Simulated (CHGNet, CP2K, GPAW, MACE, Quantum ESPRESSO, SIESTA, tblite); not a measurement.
# Predicting plane-wave site energies from SIESTA DZP, PBE: a vacancy of Zr in amorphous ZrO2 at 5.20 g/cm^3 (84 atoms)

Density of this cell: 5.20 g/cm³. The cell holds 84 atoms: 28 Zr and 56 O. Its edges and angles: a = 10.328 Å, b = 10.328 Å, c = 10.328 Å, α = 90.0°, β = 90.0°, γ = 90.0°. 84 atoms (28 Zr, 56 O) placed at random at 5.2 g/cm³, melted at 5000 K for 10 ps at fixed volume with the Morse and Coulomb pair potential with partial charges (Pedone, Malavasi, Menziani, Cormack and Segre, J. Phys. Chem. B 110, 11780 (2006)). Quenched from 5000 K to 300 K at 50 K/ps and fixed volume, held 5 ps, then minimised at fixed cell. Then the atoms were relaxed with MACE MP-0b3 medium in the fixed cell.

Calculated with Quantum ESPRESSO 7.5: PBE; plane waves, SSSP efficiency, 60/480 Ry; k-points Γ. The cheaper level is PBE; DZP orbitals, shift 0.01 Ry, mesh 500 Ry; k-points Γ. Each row is one cell with a vacancy of Zr, relaxed with MACE MP-0b3 medium; both levels solve the same cells, and energies are counted from site Zr10 at each level.

| energy from SIESTA DZP, PBE (eV) | energy from plane waves (eV) | site |
| --- | --- | --- |
| 0.000 | 0 | Zr10 |
| 0.664 | 1.334 | Zr6 |
| 1.267 | 1.267 | Zr25 |
| 1.648 | ? | ? |
| 1.750 | 1.603 | Zr11 |

Task: Fit a straight line to the rows given and interpolate to the withheld row.

**Working.**

Take u as the energy from SIESTA DZP, PBE and v as that from plane waves.

| u (eV) | v (eV) |
| --- | --- |
| 0 | 0 |
| 0.663556 | 1.33363 |
| 1.26683 | 1.26717 |
| 1.75048 | 1.60293 |

With n = 4: mean u = 0.920215, mean v = 1.05093, Σ(u − ū)² = 1.7221, Σ(u − ū)(v − v̄) = 1.4278. Slope b = 1.4278 / 1.7221 = 0.82907; intercept a = v̄ − b ū = 0.28801.

At the withheld site u = 1.648, and v = a + b u.

Prediction at 1.648: 1.655 eV. The run gave 1.683 eV, so the fit is low by 0.029 eV (1.7 % of the value).

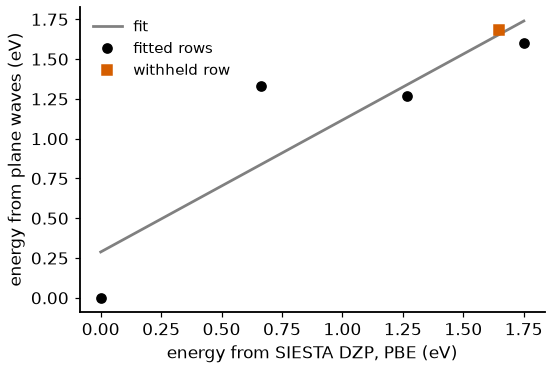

The fit, the rows that it rests on and the withheld row.

The slope of 0.83 says that SIESTA DZP, PBE stretches the spread of the sites. Taken as it stands, without the line, its value misses the withheld site by 0.035 eV. Among the rows given, the largest miss of the fit is at 0.664, by 0.50 eV (29 % of the range of the table).

Limits: Few sites, one cell. The geometries are those of MACE MP-0b3 medium, not of DFT.

Wall times in the study that this comes from, which may hold more runs than are used here, on shared hosts:

| program | run | level | formula | atoms | k-mesh | basis | hardware | runs | wall time |
| --- | --- | --- | --- | --- | --- | --- | --- | --- | --- |
| Quantum ESPRESSO's pw.x | SCF | PBE | ZrO2 | 84 | 1×1×1 | – | 4 MPI ranks of Arm Neoverse V2 | 1 | 4 min |
| Quantum ESPRESSO's pw.x | SCF | PBE | Zr27O56 | 83 | 1×1×1 | – | 4 MPI ranks of Arm Neoverse V2 | 5 | 7.3 to 8.8 min each |

[Hosts, paths, dates, database ids (printed as entryN), source tags and the programs' standing remarks are cut or masked in the printed files.]
